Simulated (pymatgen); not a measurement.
# CuSiO₃: X-ray powder diffraction

CuSiO₃ in the orthorhombic space group Pmma, with a = 8.958 Å, b = 2.860 Å and c = 4.918 Å (computed by DFT). The X-ray powder pattern was calculated from the crystal structure from 0° to 75° for Co Kα₁ radiation (1.7890 Å) (kinematic theory, neutral, spherical atoms, B factors of 0.7 to 0.9 Å²). Lines under 2 % of the strongest are left out.

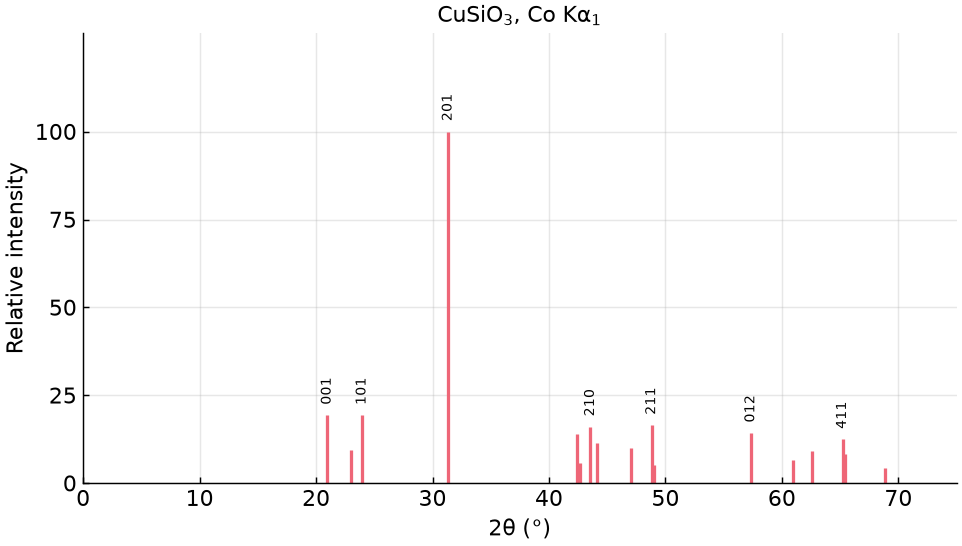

(201) dominates at 2θ = 31.34° (d = 3.312 Å). The next strongest, (001) at 20.96°, reaches 19 % of it. The first line, (001) at 20.96°, comes from the widest-spaced planes that reflect noticeably, 4.918 Å apart. Beyond 45° no line exceeds 17 %; atomic scattering factors for X-rays fall with angle.

The nine strongest lines:

| 2θ (°) | d (Å) | hkl | planes | relative intensity |
| --- | --- | --- | --- | --- |
| 20.96 | 4.918 | 001 | 2 | 19 |
| 23.95 | 4.311 | 101 | 4 | 19 |
| 31.34 | 3.312 | 201 | 4 | 100 |
| 42.42 | 2.473 | 011 | 4 | 14 |
| 43.56 | 2.411 | 210 | 4 | 16 |
| 44.09 | 2.383 | 111 | 8 | 11 |
| 48.81 | 2.165 | 211 | 8 | 16 |
| 57.33 | 1.865 | 012 | 4 | 14 |
| 65.22 | 1.660 | 411 | 8 | 12 |

Run time: 1.6 s on 1 thread of Arm Neoverse V1, shared host (pymatgen, X-ray powder pattern, CuSiO3).
